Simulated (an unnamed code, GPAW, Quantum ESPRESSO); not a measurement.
# AgI: valence-band photoemission

Wanted: projected DOS of AgI, weighted into photoemission and X-ray emission spectra, at several levels of theory.

Calculated with the unnamed code, Quantum ESPRESSO 7.5 and GPAW 26.7.0; DFT, PBE, plane-wave PAW, default files, scalar-relativistic, in the first sound run; inputs show where later runs differ.

The database entry behind the starting cell is an old determination (1935), so it need not match the best structure at ambient conditions.

**1. Set-up**

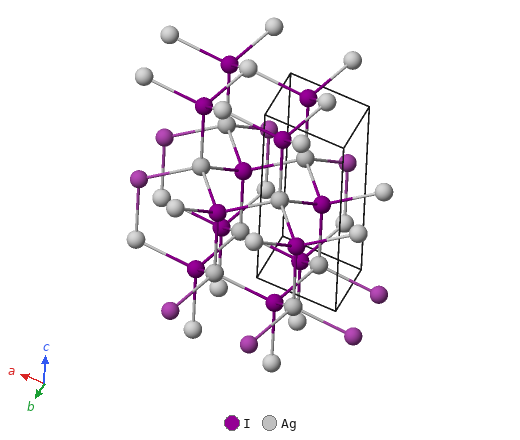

Start, viewed from a free direction; iodine purple, silver light grey. 2×2×1 cells are drawn. Some periodic images of atoms are drawn too.

**2. The base run**

First the ground state, then the DOS by atom and shell, which the cross sections turn into spectra. The DOS is taken on a denser mesh than the density.

The input, input.yaml:

```yaml
crystal:
  lattice:
    - [4.59, 0.0, 0.0]
    - [-2.295, 3.9750566034, 0.0]
    - [0.0, 0.0, 7.52]
  atoms:
    - { symbol: I, position: [0.3333333333, 0.6666666667, 0.5] }
    - { symbol: I, position: [0.6666666667, 0.3333333333, 0.0] }
    - { symbol: Ag, position: [0.3333333333, 0.6666666667, 0.13] }
    - { symbol: Ag, position: [0.6666666667, 0.3333333333, 0.63] }
kpoints:
  mp_grid: { grid: [6, 6, 4] }
  band_path:
    path:
      - [[0.0, 0.0, 0.0], [0.5, 0.0, 0.0], [0.333333, 0.333333, 0.0], [0.0, 0.0, 0.0], [0.0, 0.0, 0.5], [0.5, 0.0, 0.5], [0.333333, 0.333333, 0.5], [0.0, 0.0, 0.5]]
      - [[0.5, 0.0, 0.5], [0.5, 0.0, 0.0]]
      - [[0.333333, 0.333333, 0.5], [0.333333, 0.333333, 0.0]]
    npoints: 10
scf:
  occupations: { method: fermi_dirac, width: 0.02 }
  n_extra_bands: 12
hamiltonian:
  xc: pbe
  pseudopotentials: { kind: paw }
output:
  forces: true
  stress: true
  dos:
    projected: true
    de: 0.05
    e_range: [-28, 12]
    nscf_kmesh: { grid: [12, 12, 6] }
  fatbands: true
  write_density: true
  write_potential: true
  elf: true
  volumetric_format: npy
```

The run is started by

```console
dft run input.yaml --threads 4 --pin off --max-ram 8192MiB --backend cpu --events-out ev --progress --plain --runs-dir out
```

Numbers of over 12 decimals in the logs are rounded to 6 here.

What it wrote:

```text
scf.n_extra_bands = 12 over 36 filled bands (N_el = 72.0): the run solves 48 bands
Engine: dft, x86_64-unknown-linux-gnu
Pseudopotentials: kind: paw
Pseudopotential: I, paw, valence charge 17, recommended cutoff 420 eV (normal), I.paw
Pseudopotential: Ag, paw, valence charge 19, recommended cutoff 420 eV (normal), Ag.paw
Functional definition: PBE
  parameter kappa = 0.804
  parameter beta = 0.066725
  exchange = pbe_x(kappa = kappa, mu = beta*pi^2/3)
  correlation = pbe_c(beta = beta)
Crystal: 4 atoms, lattice volume = 137.206 Å³
Basis set: ecut = 420 eV, 2731 PW (Γ), exchange–correlation on 64×64×108 points (8 copies of the dense FFT grid, shifted against one another)
Bands: 48, of which v1, the nominal top of the filled ones, is band 36 counted from 1 (35 counted from 0)
Symmetry: 12 space group operations
Space group: P63mc (ITA 186), of the structure as read, at distance tolerance 5.2e-5 Å
k-points: 21 of 144 (time reversal used)
Non-local potential: I, projectors of the file, l = 0: 2, l = 1: 2, l = 2: 2, l = 3: 2
Non-local potential: Ag, projectors of the file, l = 0: 3, l = 1: 2, l = 2: 2, l = 3: 1
PAW form: soft (Blöchl's): semilocal exchange-correlation on the pseudo side does not see the compensation charge
PAW one-centre angular grid: I, 590 points (default); XC on 64 Gauss nodes
PAW one-centre angular grid: Ag, 590 points (default); XC on 64 Gauss nodes
Initial density: superposition of atomic densities (neutral atoms: chi_scale 0, normalization atom), corrected by the library's trained network
Initial wavefunctions: pseudopotential atomic-orbital guess
Functional: x = pbe(κ = 0.804, μ = 0.219515), c = pbe(β = 0.066725)
SCF iter   1: F=—  HF=-30207.962155 eV  |F-HF|=—  |Δ(HF+E_count)|=         —  Δρ=9.45e-4  dr2=2.05e-3  ethr=1.77e-3  ⟨swp⟩=8.3  Hψ=4832  notcnv=0  defer=15
preconditioner: auto → Resta (q_TF=auto, 2.450 Å⁻¹)  ε∞=4.0  [insulator: Δε(μ)=1.371 eV  Ē_g=10.985 eV  σ=0.020 eV  W_gap=1.00  n_scr=34 (ndim 8)  ℏωp=19.0 eV  f_vac=0.219  D(μ)=0.00/eV (n_scr^D=0)  ε∞_Penn≈4.0]
SCF iter   2: F=—  HF=-30207.962825 eV  |F-HF|=—  |Δ(HF+E_count)|=   6.70e-4  Δρ=6.41e-4  dr2=8.40e-4  ethr=2.85e-6  ⟨swp⟩=3.0  Hψ=1796  notcnv=0  defer=102
SCF iter   3: F=—  HF=-30207.962834 eV  |F-HF|=—  |Δ(HF+E_count)|=   8.36e-6  Δρ=2.56e-4  dr2=1.31e-4  ethr=1.17e-6  ⟨swp⟩=2.0  Hψ=1295  notcnv=0  defer=102
SCF iter   4: F=—  HF=-30207.962895 eV  |F-HF|=—  |Δ(HF+E_count)|=   6.17e-5  Δρ=9.59e-5  dr2=1.27e-5  ethr=1.82e-7  ⟨swp⟩=2.0  Hψ=1280  notcnv=0  defer=102
SCF iter   5: F=—  HF=-30207.962914 eV  |F-HF|=—  |Δ(HF+E_count)|=   1.82e-5  Δρ=3.31e-5  dr2=2.42e-6  ethr=1.76e-8  ⟨swp⟩=2.0  Hψ=1235  notcnv=0  defer=102
SCF iter   6: F=—  HF=-30207.962919 eV  |F-HF|=—  |Δ(HF+E_count)|=   4.97e-6  Δρ=8.37e-6  dr2=1.21e-7  ethr=3.36e-9  ⟨swp⟩=2.0  Hψ=1280  notcnv=0  defer=102
SCF iter   7: F=-30207.962919 eV  HF=-30207.962919 eV  |F-HF|=1.99e-8  |Δ(HF+E_count)|=   2.19e-7  Δρ=4.35e-6  dr2=3.04e-8  ethr=1.39e-10  ⟨swp⟩=15.6  Hψ=7291  notcnv=0
SCF 1 converged in 7 iterations: F = -30207.962919 eV  dr2 = 3.04e-8
  greatest PAW one-centre occupation: 1.000 electrons in one spin orbital (limit 2), on the Ag atom at site 3 (counted from 0), in its partial waves of l = 0
NSCF: frozen V_eff on 93 k-points
NSCF: frozen V_eff on 76 k-points
SCF converged after 7 iterations
Free energy (F): -30207.962919 eV
Harris-Foulkes:  -30207.962919 eV  (|F-HF|=1.99e-8)
Internal energy: -30207.962919 eV  (E = F + TS)
E sigma→0 (E₀):  -30207.962919 eV
Fermi energy:    7.468916 eV
--- Per-component energies (eV) ---
  E_band       = -1560.799555
  E_kinetic    = 1434.187303
  E_local      = -11048.307345  (includes V_loc(G=0)·N_el)
  E_nonlocal   = -16.150282
  E_hartree    = 5228.841910
  E_xc         = -623.282293
  E_vxc        = -723.468620  (∫ρ·V_xc dr)
  E_paw        = -17442.114902  (= ΣΔE_a)
  E_vpaw       = -1664.761344  (= ΣTr[D̂ρ^β])
  E_aug_tail   = 0.000604  (compensation charges beyond the density's cutoff)
  E_ewald      = -7741.137914
  E_smearing   = -0.000000  (= −TS)
  E_closure    = -0.000000  (closes the sum)
  Σ components = -30207.962919   (vs F -30207.962919, Δ=0.00e0)
--- Forces (eV/Å), atoms counted from 1 ---
  atom   1  I     -0.00000000    -0.00000000     0.08163386
  atom   2  I      0.00000000     0.00000000     0.08163386
  atom   3  Ag     0.00000000    -0.00000000    -0.08159685
  atom   4  Ag     0.00000000     0.00000000    -0.08159685
  max |Σ_I F_I| component: 7.40e-5 eV/Å
--- Stress (GPa, compression-positive) ---
        1.622545      -0.000000      -0.000000
       -0.000000       1.622545       0.000000
       -0.000000       0.000000       2.238049
  P = ⅓ Tr σ = 1.8277 GPa (18.277 kbar)
--- Band table (eV; the first three rows and the last of 21) ---
  k-point 0: bands = [... 32 lower, 6.0271, 6.7386, 6.7733, 6.7733, 8.1489, 9.4684, 12.5603, 12.5603, ... 8 higher]
  k-point 1: bands = [... 32 lower, 6.1307, 6.1307, 6.6575, 6.6575, 8.8168, 9.5123, 12.3569, 12.6314, ... 8 higher]
  k-point 2: bands = [... 32 lower, 6.3881, 6.3881, 6.3881, 6.3881, 9.4640, 9.4640, 12.4531, 12.4531, ... 8 higher]
  k-point 20: bands = [... 32 lower, 4.8766, 4.8766, 5.6468, 5.6468, 10.7069, 10.7069, 12.4421, 12.4421, ... 8 higher]
```

It took 8.3 s on 4 threads of AMD EPYC 9B45 (Zen 5), shared host; peak memory 0.76 GiB; 30 s of CPU time.

This step gave:

| Quantity | Value |
| --- | --- |
| free energy | -30207.9629 eV |
| Fermi energy | 7.469 eV |
| symmetry operations | 12 |
| pressure | 1.828 GPa |
| gap on the k-mesh | 1.376 eV |
| zero of energy | valence-band maximum |
| share of occupied states in no projected shell | 0.0073 of the occupied states in the window |
| gap on the path | 1.376 eV |
| least direct gap on the path | 1.376 eV |
| valence top on path | 0 eV |

Electronic bands along the path, in eV, zero at the valence-band maximum; v1 is the highest filled band, c1 the lowest empty one:

```
    point     v4     v3     v2     v1    c1    c2    c3    c4
        Γ  -0.75  -0.04   0.00   0.00  1.38  2.69  5.79  5.79
        M  -2.18  -1.79  -1.04  -0.67  3.34  3.62  4.82  5.90
        K  -2.55  -1.52  -1.52  -1.25  4.35  4.52  4.52  6.80
        Γ  -0.75  -0.04   0.00   0.00  1.38  2.69  5.79  5.79
        A  -0.39  -0.39  -0.39  -0.39  2.69  2.69  5.68  5.68
        L  -1.23  -1.23  -1.23  -1.23  3.25  3.25  4.92  4.92
        H  -1.90  -1.90  -1.13  -1.13  3.93  3.93  5.67  5.67
        A  -0.39  -0.39  -0.39  -0.39  2.69  2.69  5.68  5.68
jump to L  -1.23  -1.23  -1.23  -1.23  3.25  3.25  4.92  4.92
        M  -2.18  -1.79  -1.04  -0.67  3.34  3.62  4.82  5.90
jump to H  -1.90  -1.90  -1.13  -1.13  3.93  3.93  5.67  5.67
        K  -2.55  -1.52  -1.52  -1.25  4.35  4.52  4.52  6.80
```

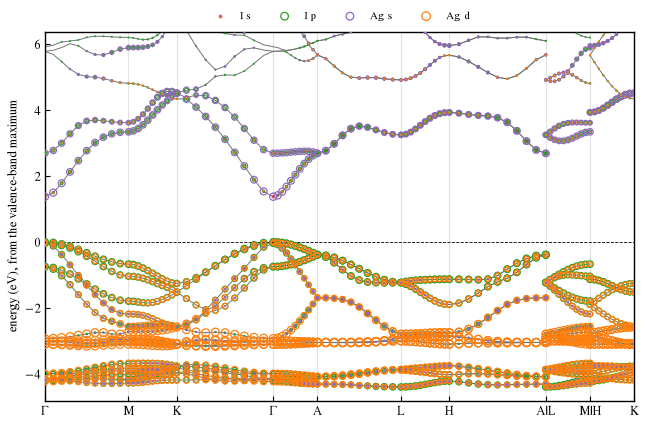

Electronic bands along the path; dots are coloured as in the legend, and their area grows with the weight.

The DOS has structure finer than the step of the table below, so its rows give means over 2 eV, whole bins alone (the curve runs from -14.3 to 9.22 eV). Peaks (eV: height): total -12.5: 21.2, -4.3: 20.7, -4.0: 24.8, -3.1: 37.1; Ag 4d -4.0: 14.5, -3.1: 36.6; I 5p -4.3: 10.0, -3.9: 9.63, -1.1: 4.67; I 5s -12.5: 19.9; Ag 5s -4.3: 2.13, -3.9: 0.854, 3.7: 2.15, 5.0: 0.891.

* holds the states left over by the projection beside any projected weight of its own. Table of DOS by E, zero at the valence-band maximum; means over each step; values in states/eV/cell:

```
E (eV)  total    Ag 4d     I 5p     I 5s    Ag 5s   Ag 5p*
   -12   2.00   0.0393  0.00107     1.85    0.107  0.00110
   -10      0        0        0        0        0        0
    -8      0        0        0        0        0        0
    -6      0        0        0        0        0        0
    -4   8.49     5.58     2.55  0.00577    0.329   0.0337
    -2   5.90     3.80     1.81   0.0590    0.142   0.0785
     0   1.61    0.531     1.04  0.00322  0.00917   0.0286
     2  0.218  0.00172   0.0380   0.0216    0.143   0.0137
     4   2.19   0.0115    0.362   0.0506    0.977    0.791
     6   3.58   0.0131    0.104  0.00462    0.164     3.29
     8   2.91  0.00699   0.0374  0.00150   0.0643     2.80
```

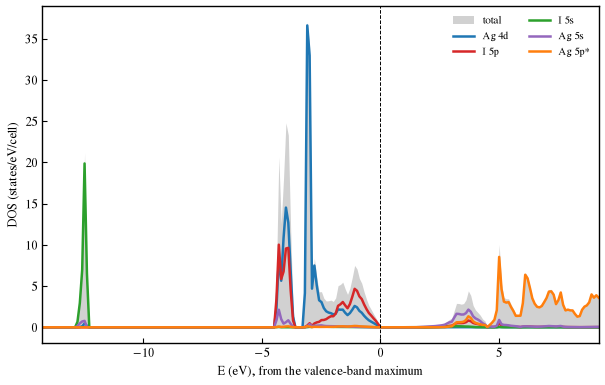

DOS against E.

This run's widths, added to any smearing of the DOS itself: Gaussian 0.6 eV, Lorentzian 0.05 eV. The intensity by binding energy, zero at the valence-band maximum; values in % of the maximum within 13 eV:

```
binding energy (eV)  21.2 eV   60 eV  1253.6 eV  1486.7 eV  9251.7 eV
                  0     5.35    2.04       3.04       3.23       4.43
                  2     27.2    16.8       20.5       21.2       21.0
                  4     98.9    62.8       75.4       77.7       72.4
                  6    0.278   0.197      0.230      0.236      0.209
                  8   0.0783  0.0583     0.0706     0.0729     0.0825
                 10   0.0377  0.0305     0.0485     0.0520      0.121
                 12        -   0.618       3.82       4.44       21.5
                 14        -  0.0186     0.0630     0.0715      0.298
```

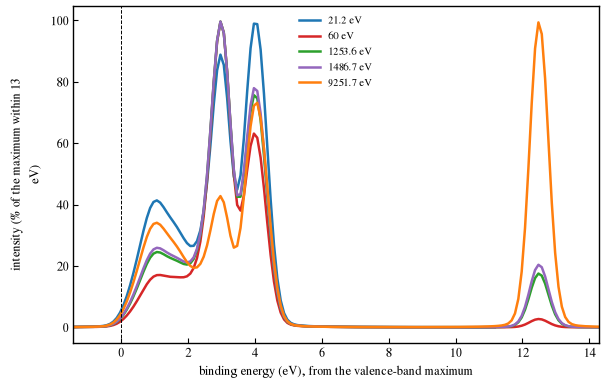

Intensity against binding energy.

Maxima picked by a test of local sharpness, so broad peaks and shoulders can be missing; peaks within 0.45 eV of a curve's cut are left out. Valence peaks, by row:

```
photon energy (eV)  binding energy (eV)  height (% of the maximum within 13 eV)  main shell  its share (%)
              21.2                4.001                                     100       Ag 4d          53.13
              21.2                3.001                                   89.13       Ag 4d          96.67
              21.2                1.051                                   41.41        I 5p          66.87
                60                4.001                                    63.5       Ag 4d          96.97
                60                3.001                                     100       Ag 4d          99.85
                60                1.151                                   17.09       Ag 4d          93.64
              1254                 12.5                                   17.64        I 5s           93.4
              1254                4.001                                   76.23       Ag 4d           79.9
              1254                3.001                                     100       Ag 4d          98.78
              1254                1.101                                   24.58       Ag 4d          64.28
              1487                 12.5                                   20.52        I 5s          94.11
              1487                4.001                                   78.57       Ag 4d          77.37
              1487                3.001                                     100       Ag 4d          98.58
              1487                1.101                                   25.96       Ag 4d          60.75
              9252                 12.5                                     100        I 5s          98.15
              9252                4.051                                    73.7        I 5p          63.31
              9252                2.951                                   42.82       Ag 4d          88.27
              9252                1.051                                   34.13        I 5p          79.98
```

Shapes are the site's partial DOS without matrix elements, which overweights lines from ligand s bands. The intensity, Ag L-beta2 by emission energy less the core level's binding energy, zero at the valence-band maximum; read off at these points:

```
emission energy less the core level's binding energy (eV)  intensity, Ag L-beta2 (% of the unpolarised maximum)
                                                    -14.0                                                  1.87
                                                    -13.0                                                  2.45
                                                    -12.0                                                  2.93
                                                    -11.0                                                  3.38
                                                    -10.0                                                  4.24
                                                     -9.0                                                  5.73
                                                     -8.0                                                  8.29
                                                     -7.0                                                  13.1
                                                     -6.0                                                  23.5
                                                     -5.0                                                  47.8
                                                     -4.0                                                  84.9
                                                     -3.2                                                  99.9
                                                     -3.0                                                  99.2
                                                     -2.0                                                  73.5
                                                     -1.0                                                  45.9
                                                      0.0                                                  26.1
                                                      1.0                                                  14.3
```

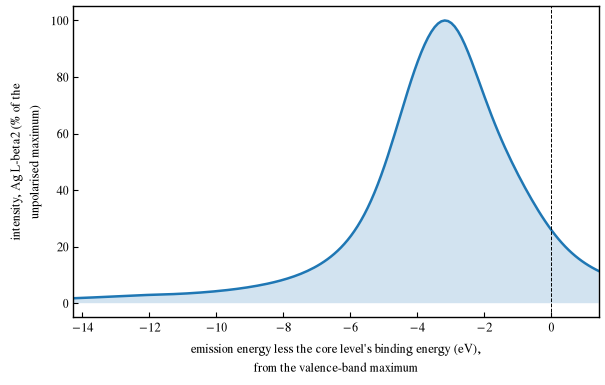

Intensity, Ag L-beta2, plotted against emission energy less the core level's binding energy.

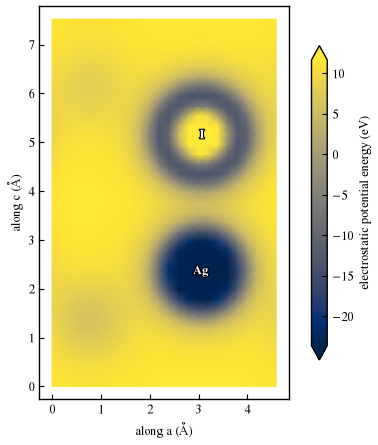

Electrostatic potential energy in the ac plane at fractional y = 0.333, with atoms of I and Ag within 0.2 Å of it. With pseudopotentials it is smooth inside the atoms' cores, unlike the true potential. The map starts off the cell's origin, so that atoms lie inside it.

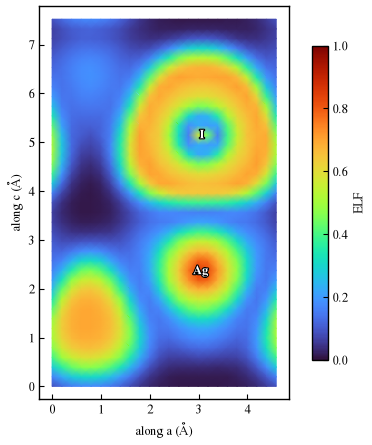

ELF in the ac plane at fractional y = 0.333, with atoms of I and Ag within 0.2 Å of it. It is the smooth field of the valence electrons, not physical close to the nuclei. The map starts off the cell's origin, so that atoms lie inside it.

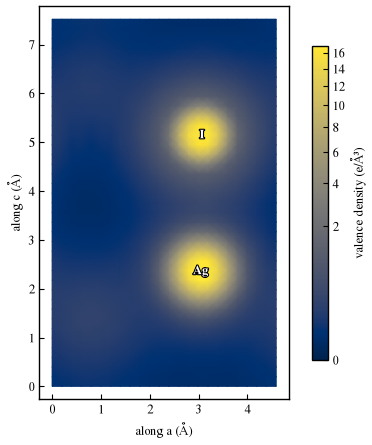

Valence density in the ac plane at fractional y = 0.333, with atoms of I and Ag within 0.2 Å of it. It is the smooth field of the valence electrons, not physical close to the nuclei. The map starts off the cell's origin, so that atoms lie inside it. The colour scale is stretched toward low values.

The spectra weight each projected shell by its atomic cross section (Dirac–Hartree–Slater) and angular factor, for unpolarised light with the analyser at 60° from the beam. Broadening, on top of any smearing of the DOS itself: a Gaussian of 0.6 eV and a Lorentzian of 0.05 eV plus 0 times the binding energy (full widths), Fermi edge at 77 K. Curves are cut 10 eV under the photon energy, above any shell that the free atom's threshold puts out of reach, or at the lower edge of the window: 11.2 eV at 21.2 eV, 14.3 eV at 60 eV, 14.3 eV at 1253.6 eV, 14.3 eV at 1486.7 eV and 14.3 eV at 9251.7 eV. A star in tables and legends marks shells that hold the states left over by the projection (0.7 % of the filled ones), a stand-in for orbitals that the files don't project on. Dipole terms alone, which is rough above 3 keV; no background, satellites or final-state effects.

How the area divides among the shells (%):

```
shell  21.2 eV  60 eV  1253.6 eV  1486.7 eV  9251.7 eV
 I 5s      0.0    0.8        6.2        7.1       32.5
 I 5p     38.7    2.1       13.7       15.4       37.8
Ag 5s      0.0    0.1        0.5        0.6        2.7
Ag 4d     61.2   97.0       79.5       76.9       26.9
```

Cross sections used, in Mb an electron:

```
shell  21.2 eV  60 eV  1253.6 eV  1486.7 eV  9251.7 eV
 I 5s        -  0.063     0.0013     9.6e-4     2.8e-5
 I 5p      1.9  0.062     0.0010     7.5e-4     1.2e-5
Ag 5s    0.011  0.021     3.7e-4     2.7e-4     7.7e-6
Ag 4d      1.9    1.5     0.0033     0.0021     4.9e-6
```

At this level the gap is 1.38 eV on the path.

(Continued in part 2 of 7.)

[Logs are printed without paths, hosts, clocks, repeated set-up lines and the standing remarks that a program may print on its own settings, such as how far it seeks lower states.]

[Hosts, paths, dates, database ids (printed as entryN), source tags and the programs' standing remarks are cut or masked in the printed files.]

[Maps of the electrostatic potential energy from the unnamed code leave out the sawtooth potential of an applied field or a dipole correction, so their vacuum need not be flat; work functions include it.]

[Peak lists hold at most the 14 tallest peaks of each spectrum; further lines can be left out.]
